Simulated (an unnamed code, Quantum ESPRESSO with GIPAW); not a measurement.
## Rb2NaYF6: NMR parameters from first principles

The task is to compute NMR shifts of Rb2NaYF6 site by site and to simulate its spectra.

Calculated with Quantum ESPRESSO with GIPAW 8.0dev (patched build); DFT, PBEsol, plane-wave PAW (pslibrary 1.0.0 recipes), scalar-relativistic, GIPAW; a patched development version of the program.

### Step 1. Starting point

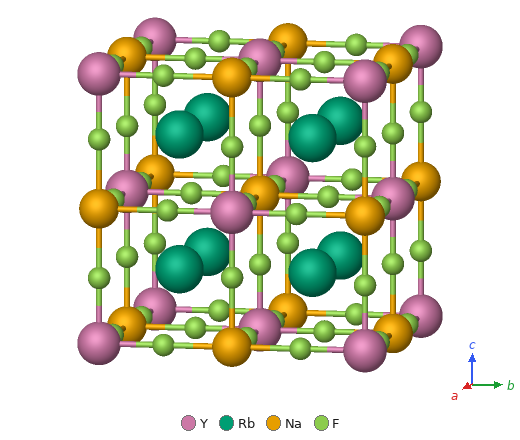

The starting structure, seen slightly off an axis (yttrium pink, rubidium teal, sodium orange, fluorine green). This picture shows the conventional cell, with its axes. Some periodic images of atoms are drawn too.

The cell is an entry of the Crystallography Open Database; it need not be the form that is stable at ambient conditions.

This structure had its atoms relaxed beforehand (DFT, PBEsol, plane-wave PAW (pslibrary 1.0.0 recipes), Quantum ESPRESSO with GIPAW), starting from the database entry, since shieldings follow bond lengths closely.

### Step 2. Self-consistent run

First the ground state. The response equations take the occupied wavefunctions as exact, so conv_thr is set much tighter than for an energy. No empty states are asked for: the response is solved without them. The mesh has a spacing of 0.41 Å⁻¹ at most. The PAW files were made with ld1.x from the pslibrary 1.0.0 recipes, with GIPAW reconstruction switched on (the recipe of F slightly mended, as the packaged one fails to give a sound file).

scf.in

```
&control
  calculation = 'scf'
  prefix = 'x'
  outdir = './tmp/'
  pseudo_dir = './'
/
&system
  ibrav = 0
  nat = 10
  ntyp = 4
  ecutwfc = 75
  ecutrho = 450
  nbnd = 40
/
&electrons
  conv_thr = 1.0d-10
  mixing_beta = 0.7
  electron_maxstep = 100
/
ATOMIC_SPECIES
  Y 88.906 Y.pbesol-spn-kjpaw_psl.1.0.0-gipaw.UPF
  Rb 85.468 Rb.pbesol-spn-kjpaw_psl.1.0.0-gipaw.UPF
  Na 22.990 Na.pbesol-spn-kjpaw_psl.1.0.0-gipaw.UPF
  F 18.998 F.pbesol-n-kjpaw_psl.1.0.0-gipaw.UPF
CELL_PARAMETERS angstrom
  0.00000000 4.44750000 4.44750000
  4.44750000 0.00000000 4.44750000
  4.44750000 4.44750000 0.00000000
ATOMIC_POSITIONS crystal
  Y -0.00000000 0.00000000 0.00000000
  Rb 0.75000000 0.75000000 0.75000000
  Rb 0.25000000 0.25000000 0.25000000
  Na 0.50000000 0.50000000 0.50000000
  F 0.75747017 0.75747017 0.24252983
  F 0.24252983 0.24252983 0.75747017
  F 0.75747017 0.24252983 0.75747017
  F 0.24252983 0.75747017 0.75747017
  F 0.24252983 0.75747017 0.24252983
  F 0.75747017 0.24252983 0.24252983
K_POINTS automatic
  3 3 3 0 0 0
```

Launch:

```
$ mpirun -np 4 pw.x -nk 4 -in scf.in > scf.out
```

What it wrote:

```text
using ibrav=0 with symmetry is DISCOURAGED, use correct ibrav instead

     bravais-lattice index     =            0
     lattice parameter (alat)  =      11.8858  a.u.
     unit-cell volume          =    1187.3383 (a.u.)^3
     number of atoms/cell      =           10
     number of atomic types    =            4
     number of electrons       =        80.00
     number of Kohn-Sham states=           40
     kinetic-energy cutoff     =      75.0000  Ry
     charge density cutoff     =     450.0000  Ry
     scf convergence threshold =      1.0E-10
     mixing beta               =       0.7000
     number of iterations used =            8  plain     mixing
     Exchange-correlation= SLA-PW-PSX-PSC
                           (   1   4  10   8   0   0   0)
[...]
Y                11.00    88.90600     Y ( 1.00)
     Rb                9.00    85.46800     Rb( 1.00)
     Na                9.00    22.99000     Na( 1.00)
     F                 7.00    18.99800     F ( 1.00)

     48 Sym. Ops., with inversion, found
[...]
number of k points=     4
[...]
Dense  grid:   191633 G-vectors     FFT dimensions: (  81,  81,  81)

     Smooth grid:   104315 G-vectors     FFT dimensions: (  72,  72,  72)

     Initial potential from superposition of free atoms

     starting charge      79.9456, renormalised to      80.0000
     Starting wfcs are   58 randomized atomic wfcs

     Self-consistent Calculation

     iteration #  1     ecut=    75.00 Ry     beta= 0.70
     Davidson diagonalization with overlap
     ethr =  1.00E-02,  avg # of iterations =  1.0

     total energy              =   -1212.81564306 Ry
     estimated scf accuracy    <       1.32562374 Ry

     iteration #  2     ecut=    75.00 Ry     beta= 0.70
     Davidson diagonalization with overlap
     ethr =  1.66E-03,  avg # of iterations =  4.2

     total energy              =   -1213.09063375 Ry
     estimated scf accuracy    <       1.97694106 Ry

     iteration #  3     ecut=    75.00 Ry     beta= 0.70
     Davidson diagonalization with overlap
     ethr =  1.66E-03,  avg # of iterations =  4.0

     total energy              =   -1213.47131285 Ry
     estimated scf accuracy    <       0.00812673 Ry

[...]
total energy              =   -1213.48166676 Ry
[...]
iteration # 12     ecut=    75.00 Ry     beta= 0.70
     Davidson diagonalization with overlap
     ethr =  3.27E-12,  avg # of iterations =  3.0

     total energy              =   -1213.48166676 Ry
     estimated scf accuracy    <          2.6E-10 Ry

     iteration # 13     ecut=    75.00 Ry     beta= 0.70
     Davidson diagonalization with overlap
     ethr =  3.26E-13,  avg # of iterations =  4.8

     End of self-consistent calculation
     [one-electron energies left out]

!    total energy              =   -1213.48166676 Ry
     total all-electron energy =    -20205.066654 Ry
     estimated scf accuracy    <          6.0E-11 Ry

     The total energy is the sum of the following terms:
     one-electron contribution =    -279.14999536 Ry
     hartree contribution      =     183.22989323 Ry
     xc contribution           =    -127.72499294 Ry
     ewald contribution        =    -357.30962969 Ry
     one-center paw contrib.   =    -632.52694199 Ry

     convergence has been achieved in  13 iterations
[...]
JOB DONE.
```

The job ended after 45 s (4 MPI ranks of Arm Neoverse V1, shared host; peak memory 1.5 GiB; 3 min of CPU time).

It converged in 13 cycles to an estimated accuracy of 6e-11 Ry, on 4 irreducible k-points.

### Step 3. GIPAW: job nmr

The job finds the current that a weak uniform field induces (applied as a long wave, q_gipaw) and the field that this current makes at each nucleus. On atoms with p or d valence electrons much of the paramagnetic part arises close to the nucleus, where the PAW partial waves rebuild the true states. pawproj makes the reconstruction use the PAW data sets' own projectors.

nmr.in

```
&inputgipaw
  job = 'nmr'
  prefix = 'x'
  tmp_dir = './tmp/'
  restart_mode = 'from_scratch'
  verbosity = 'low'
  q_gipaw = 0.01
  spline_ps = .true.
  conv_threshold = 1.0d-11
  use_nmr_macroscopic_shape = .false.
  pawproj(1) = .true.
  pawproj(2) = .true.
  pawproj(3) = .true.
  pawproj(4) = .true.
/
```

Launch:

```
$ mpirun -np 4 gipaw.x -in nmr.in > nmr.out
```

What it wrote:

```text
[banner, memory and clock lines left out]
[a note of our patched build left out]

     Parallelizing q-star over 1 images

     IMPORTANT: XC functional enforced from input :
     Exchange-correlation= PBESOL
                           (   1   4  10   8   0   0   0)
     Any further DFT definition will be discarded
     Please, verify this is what you really want

[...]
projs nearly linearly dependent: l=0  n1,n2= 1, 2  s=  0.99281050
[...]
projs nearly linearly dependent: l=0  n1,n2= 1, 2  s=  0.99580793
[...]
alpha_pv=     92.3929 eV

     spline_ps is .false., expect some extrapolation errors

     q-space interpolation up to    90.00 Rydberg

     GIPAW job: nmr
     NMR macroscopic correction: no
[...]
Computing the magnetic susceptibility     isolve=0    ethr=  0.1000E-10
     Starting from scratch
     k-point #    1 of     4      pool #  1    cpu time:       2.4
[...]
End of magnetic susceptibility calculation

     f-sum rule (1st term):
           -73.3632          0.0000          0.0000
             0.0000        -73.3632          0.0000
             0.0000          0.0000        -73.3632

     f-sum rule (2nd term):
            -2.6925         -0.0000         -0.0000
             0.0000         -2.6925         -0.0000
            -0.0000         -0.0000         -2.6925

     f-sum rule (should be   -76.0511):
           -76.0557          0.0000          0.0000
             0.0000        -76.0557          0.0000
             0.0000          0.0000        -76.0557

[... susceptibilities left out ...]
     Contributions to the NMR chemical shifts: -------------------------------

     Macroscopic shape contribution in ppm:                    0.00
             0.0000          0.0000          0.0000
             0.0000          0.0000          0.0000
             0.0000          0.0000          0.0000

     Core contribution in ppm:

     Atom  1  Y   pos: (  0.000000  0.000000  0.000000)  core sigma:        3553.05
     Atom  2  Rb  pos: (  1.060660  1.060660  1.060660)  core sigma:        3326.77
     Atom  3  Rb  pos: (  0.353553  0.353553  0.353553)  core sigma:        3326.77
     Atom  4  Na  pos: (  0.707107  0.707107  0.707107)  core sigma:         376.66
     Atom  5  F   pos: (  0.707107  0.707107  1.071225)  core sigma:         305.83
     Atom  6  F   pos: (  0.707107  0.707107  0.342989)  core sigma:         305.83
     Atom  7  F   pos: (  0.707107  1.071225  0.707107)  core sigma:         305.83
     Atom  8  F   pos: (  1.071225  0.707107  0.707107)  core sigma:         305.83
     Atom  9  F   pos: (  0.707107  0.342989  0.707107)  core sigma:         305.83
     Atom 10  F   pos: (  0.342989  0.707107  0.707107)  core sigma:         305.83

     Bare contribution in ppm:

     Atom  1  Y   pos: (  0.000000  0.000000  0.000000)  bare sigma:          66.38
[...]
Atom  2  Rb  pos: (  1.060660  1.060660  1.060660)  bare sigma:         112.02
[...]
Atom  3  Rb  pos: (  0.353553  0.353553  0.353553)  bare sigma:         112.02
[...]
Atom  4  Na  pos: (  0.707107  0.707107  0.707107)  bare sigma:         125.80
[...]
Atom  5  F   pos: (  0.707107  0.707107  1.071225)  bare sigma:          74.24
[...]
Atom  6  F   pos: (  0.707107  0.707107  0.342989)  bare sigma:          74.24
[...]
Atom  7  F   pos: (  0.707107  1.071225  0.707107)  bare sigma:          74.24
[...]
Atom  8  F   pos: (  1.071225  0.707107  0.707107)  bare sigma:          74.24
[...]
Atom  9  F   pos: (  0.707107  0.342989  0.707107)  bare sigma:          74.24
[...]
Atom 10  F   pos: (  0.342989  0.707107  0.707107)  bare sigma:          74.24
[...]
Diamagnetic contribution in ppm:

     Atom  1  Y   pos: (  0.000000  0.000000  0.000000)  dia sigma:         -28.32
[...]
Atom  2  Rb  pos: (  1.060660  1.060660  1.060660)  dia sigma:         -15.98
[...]
Atom  3  Rb  pos: (  0.353553  0.353553  0.353553)  dia sigma:         -15.98
[...]
Atom  4  Na  pos: (  0.707107  0.707107  0.707107)  dia sigma:         108.21
[...]
Atom  5  F   pos: (  0.707107  0.707107  1.071225)  dia sigma:          43.03
[...]
Atom  6  F   pos: (  0.707107  0.707107  0.342989)  dia sigma:          43.03
[...]
Atom  7  F   pos: (  0.707107  1.071225  0.707107)  dia sigma:          43.03
[...]
Atom  8  F   pos: (  1.071225  0.707107  0.707107)  dia sigma:          43.03
[...]
Atom  9  F   pos: (  0.707107  0.342989  0.707107)  dia sigma:          43.03
[...]
Atom 10  F   pos: (  0.342989  0.707107  0.707107)  dia sigma:          43.03
[...]
Paramagnetic contribution in ppm:

     Atom  1  Y   pos: (  0.000000  0.000000  0.000000)  para sigma:       -2015.62
[...]
Atom  2  Rb  pos: (  1.060660  1.060660  1.060660)  para sigma:        -950.93
[...]
Atom  3  Rb  pos: (  0.353553  0.353553  0.353553)  para sigma:        -950.93
[...]
Atom  4  Na  pos: (  0.707107  0.707107  0.707107)  para sigma:         598.77
[...]
Atom  5  F   pos: (  0.707107  0.707107  1.071225)  para sigma:          98.68
[...]
Atom  6  F   pos: (  0.707107  0.707107  0.342989)  para sigma:          98.68
[...]
Atom  7  F   pos: (  0.707107  1.071225  0.707107)  para sigma:          98.68
[...]
Atom  8  F   pos: (  1.071225  0.707107  0.707107)  para sigma:          98.68
[...]
Atom  9  F   pos: (  0.707107  0.342989  0.707107)  para sigma:          98.68
[...]
Atom 10  F   pos: (  0.342989  0.707107  0.707107)  para sigma:          98.68
[...]
Paramagnetic US occ-occ contribution in ppm:

     Atom  1  Y   pos: (  0.000000  0.000000  0.000000)  para_oo sigma:         -17.44
[...]
Atom  2  Rb  pos: (  1.060660  1.060660  1.060660)  para_oo sigma:          -1.91
[...]
Atom  3  Rb  pos: (  0.353553  0.353553  0.353553)  para_oo sigma:          -1.91
[...]
Atom  4  Na  pos: (  0.707107  0.707107  0.707107)  para_oo sigma:          -2.64
[...]
Atom  5  F   pos: (  0.707107  0.707107  1.071225)  para_oo sigma:           0.25
[...]
Atom  6  F   pos: (  0.707107  0.707107  0.342989)  para_oo sigma:           0.25
[...]
Atom  7  F   pos: (  0.707107  1.071225  0.707107)  para_oo sigma:           0.25
[...]
Atom  8  F   pos: (  1.071225  0.707107  0.707107)  para_oo sigma:           0.25
[...]
Atom  9  F   pos: (  0.707107  0.342989  0.707107)  para_oo sigma:           0.25
[...]
Atom 10  F   pos: (  0.342989  0.707107  0.707107)  para_oo sigma:           0.25
[...]
Paramagnetic US L_R Q_R contribution in ppm:

     Atom  1  Y   pos: (  0.000000  0.000000  0.000000)  para_lq sigma:         890.31
[...]
Atom  2  Rb  pos: (  1.060660  1.060660  1.060660)  para_lq sigma:         720.49
[...]
Atom  3  Rb  pos: (  0.353553  0.353553  0.353553)  para_lq sigma:         720.49
[...]
Atom  4  Na  pos: (  0.707107  0.707107  0.707107)  para_lq sigma:        -661.84
[...]
Atom  5  F   pos: (  0.707107  0.707107  1.071225)  para_lq sigma:        -311.84
[...]
Atom  6  F   pos: (  0.707107  0.707107  0.342989)  para_lq sigma:        -311.84
[...]
Atom  7  F   pos: (  0.707107  1.071225  0.707107)  para_lq sigma:        -311.84
[...]
Atom  8  F   pos: (  1.071225  0.707107  0.707107)  para_lq sigma:        -311.84
[...]
Atom  9  F   pos: (  0.707107  0.342989  0.707107)  para_lq sigma:        -311.84
[...]
Atom 10  F   pos: (  0.342989  0.707107  0.707107)  para_lq sigma:        -311.84
[...]
Total NMR chemical shifts in ppm: ---------------------------------------
     (adopting the Simpson convention for anisotropy and asymmetry)-----------

     Atom  1  Y   pos: (  0.000000  0.000000  0.000000)  Total sigma:        2448.36
          2448.3630         -0.0000         -0.0000
            -0.0000       2448.3630         -0.0000
            -0.0000         -0.0000       2448.3630

     Y       1    anisotropy:      0.00    eta:    0.0000
[...]
Atom  2  Rb  pos: (  1.060660  1.060660  1.060660)  Total sigma:        3190.47
          3190.4704         -0.0000         -0.0000
             0.0000       3190.4704         -0.0000
            -0.0000         -0.0000       3190.4704

     Rb      2    anisotropy:      0.00    eta:    0.0000
[...]
Atom  3  Rb  pos: (  0.353553  0.353553  0.353553)  Total sigma:        3190.47
[... its tensor is left out ...]
     Atom  4  Na  pos: (  0.707107  0.707107  0.707107)  Total sigma:         544.96
           544.9608          0.0000          0.0000
             0.0000        544.9608          0.0000
             0.0000          0.0000        544.9608

     Na      4    anisotropy:      0.00    eta:    0.0000
[...]
Atom  5  F   pos: (  0.707107  0.707107  1.071225)  Total sigma:         210.19
           144.0262         -0.0000         -0.0000
             0.0000        144.0262         -0.0000
            -0.0000          0.0000        342.5126

     F       5    anisotropy:    198.49    eta:    0.0000
[...]
Atom  6  F   pos: (  0.707107  0.707107  0.342989)  Total sigma:         210.19
[... its tensor is left out ...]
     Atom  7  F   pos: (  0.707107  1.071225  0.707107)  Total sigma:         210.19
[... its tensor is left out ...]
     Atom  8  F   pos: (  1.071225  0.707107  0.707107)  Total sigma:         210.19
[... its tensor is left out ...]
     Atom  9  F   pos: (  0.707107  0.342989  0.707107)  Total sigma:         210.19
[... its tensor is left out ...]
     Atom 10  F   pos: (  0.342989  0.707107  0.707107)  Total sigma:         210.19
[... its tensor is left out ...]
```

The job ended after 7 min (4 MPI ranks; peak memory 0.88 GiB).

The f-sum rule is met to 0.0046 of 76.1 (0.006 %). Converged shieldings require that this miss be small, but a small miss does not prove them.

From the symmetric part of each tensor, with principal values σ11 ≤ σ22 ≤ σ33: σ_iso is their mean, the span is σ33 − σ11 and the skew 3(σ_iso − σ22)/span. (gipaw.x prints an anisotropy in another convention.)

```tsv
site	atom no.	atoms in cell	σ_iso (ppm)	span (ppm)	skew
Y	1	1	2448.4	0.0	-
Rb	2	2	3190	0	-
Na	4	1	545.0	0.0	-
F	5	6	210.2	198.5	1.00
```

The macroscopic shape term is switched off. For a spherical sample the valence susceptibility of this run would add about 7 ppm to every site, a rough estimate, since the susceptibility converges slowly and lacks part of the PAW terms. Differences within the crystal don't depend on it, but shieldings of different compounds can't be compared to better than a few ppm without it.

Y, Rb and Na sit on cubic site symmetry, where the tensor must be isotropic. An axis of order three or more runs through F, so two principal values coincide and the skew is ±1. In this run the largest span is that of F (site symmetry 4mm), with principal values 144.0, 144.0 and 342.5 ppm.

How the isotropic values are made up (ppm). The core part is that of the free atom's core; bare is the current of the smooth valence states; the last two are what the PAW spheres add to the diamagnetic and the paramagnetic current:

```tsv
site	core	bare	reconstruction, dia	reconstruction, para
Y	3553.1	66.4	-28.3	-1142.7
Rb	3326.8	112.0	-16.0	-232.3
Na	376.7	125.8	108.2	-65.7
F	305.8	74.2	43.0	-212.9
```

The quadrupolar nuclei (23Na and 87Rb) sit on sites where the field gradient vanishes by symmetry, so they have no quadrupolar coupling.

### Step 4. NMR parameters by site

A shielding is counted from the bare nucleus and a shift from a reference compound, with the opposite sign. A fitted line does better than one reference, as its slope takes up part of the functional's error.

To turn shieldings into shifts, lines fitted to measured solids are used. 19F: δ = (90.6 − σ) / 1.258, zero at CFCl3, fitted to 14 measured values, from BaF2, BaLiF3, CdF2, InF3, K3YF6, KF, LiF, MgF2 and NaF and others, with a scatter of 7.1 ppm r.m.s. (CaF2, LaF3 and ScF3 fall off this line, as semilocal functionals put their cations' empty d or f shells too low, and are left out), on σ without the shape term; 23Na: δ = (539.3 − σ), zero at aqueous Na+, fitted to 4 measured values, from Na2Si2O5, NaCl, NaF and NaI, with a scatter of 2.1 ppm r.m.s., on σ without the shape term. Kinds of site that fitted badly were split off after the misses were seen, so the scatter is that of the points kept.

Covalently bonded atoms count as neighbours within 1.18 times the sum of their radii. Otherwise a cation's neighbours lie within 1.2 times its shortest bond (1.3 for large cations, each anion's radius taken off where they differ), and an anion's are the cations that count it.

```tsv
site	atom no.	atoms in cell	surroundings	bonds (Å)	δ_iso (ppm)
Y	1	1	YF6	2.157	-
Rb	2	2	RbF12	3.146	-
Na	4	1	NaF6	2.290	-5.6
F	5	6	bound to YNaRb4	2.16 to 3.15	-95.1
```

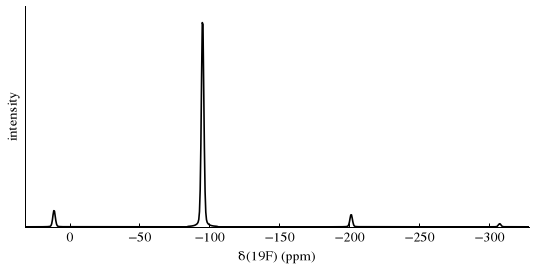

Simulated spectrum: 19F MAS at 40 kHz, 9.4 T (376.7 MHz), lines broadened by 2 ppm; rigid lattice, with dipolar and J couplings left out. Lines over 1.5 % of the strongest (ppm: area): 11.0: 0.08, -95.1: 1.00, -201.3: 0.06. Spinning sidebands lie 106.2 ppm apart.

Simulated spectrum, 23Na fast MAS, 9.4 T (105.9 MHz), lines broadened by 0.8 ppm; rigid lattice, with dipolar and J couplings and satellite transitions left out: a single narrow line at -5.6 ppm.

### Step 5. Results

```yaml
19f_shift: -95.1 ppm
23na_shift: -5.6 ppm
89y_shielding_without_shape_term: 2448.4 ppm
87rb_shielding_without_shape_term: 3190 ppm
```

**Reading.** 19F has one site (bound to YNaRb4), with isotropic shift -95.1 ppm. 23Na has one site (NaF6), with isotropic shift -5.6 ppm. No sound run at another cutoff or mesh is at hand, so convergence rests on the f-sum rule and on experience with these files. The scalar-relativistic files are used with non-relativistic response operators, which weighs most on the heavy atoms' own shieldings. This build of gipaw.x prints that it is not audited and that its numbers are no references by themselves. It also reports spline_ps as false although the input sets it; why was not traced. The field gradients use PAW files made for PBE.

[Banner, clock, file and message-heading lines were taken out of the pw.x and gipaw.x logs.]

[Logs are printed without paths, hosts, clocks, repeated set-up lines and the standing remarks that a program may print on its own settings, such as how far it seeks lower states.]

[Hosts, paths, dates, database ids (printed as entryN), source tags and the programs' standing remarks are cut or masked in the printed files.]

[Where no reference line passes its bar on scatter, no shift is given, so a measured shift of this compound may stand uncompared.]
